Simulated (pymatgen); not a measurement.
# X-ray and neutron powder patterns of NiI₂

NiI₂, trigonal, space group R3̄m (No. 166), a = 3.892 Å and c = 19.634 Å. Both patterns were computed from this one structure by kinematic theory, for Cu Kα radiation (1.5418 Å) and neutrons of 2.0775 Å (nuclear scattering alone). The axis Q = 4π sin θ/λ doesn’t depend on the wavelength, so lines of the same planes stand at the same place.

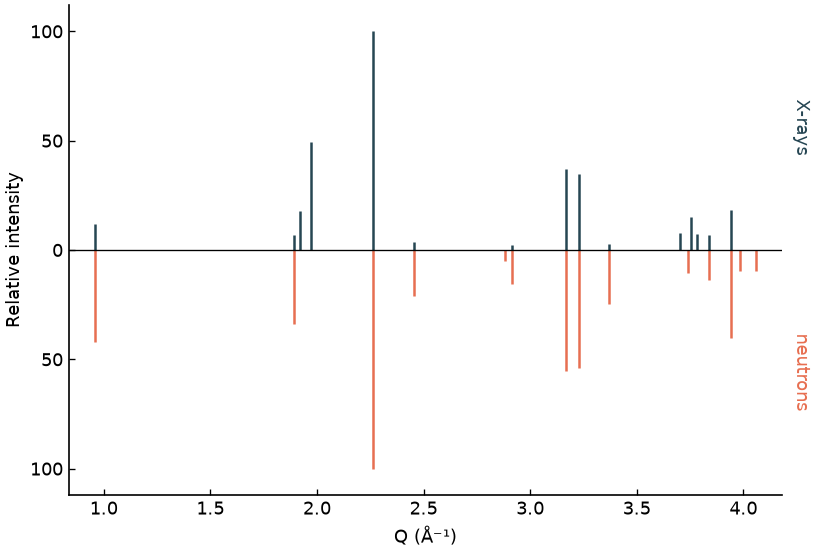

(104), at d = 2.779 Å, is the strongest line with both in the range shown. (003) goes from 12 % with X-rays to 42 % with neutrons. X-rays scatter from electrons, so I with 53 of them outweighs Ni with 28, and the atoms' scattering falls off towards high Q. Neutrons scatter from nuclei, without such a fall-off, and with scattering lengths that have nothing to do with the number of electrons: 5.3 fm for I and 10.3 fm for Ni. Both patterns are scaled to their strongest line in the range shown; lines under about 1 % are missing.

Wall times of the underlying runs (pymatgen, NiI2), all on 1 thread of Arm Neoverse V2, shared host:

| run | wall time |
| --- | --- |
| X-ray powder pattern | 1.3 s |
| neutron powder pattern | 1.3 s |
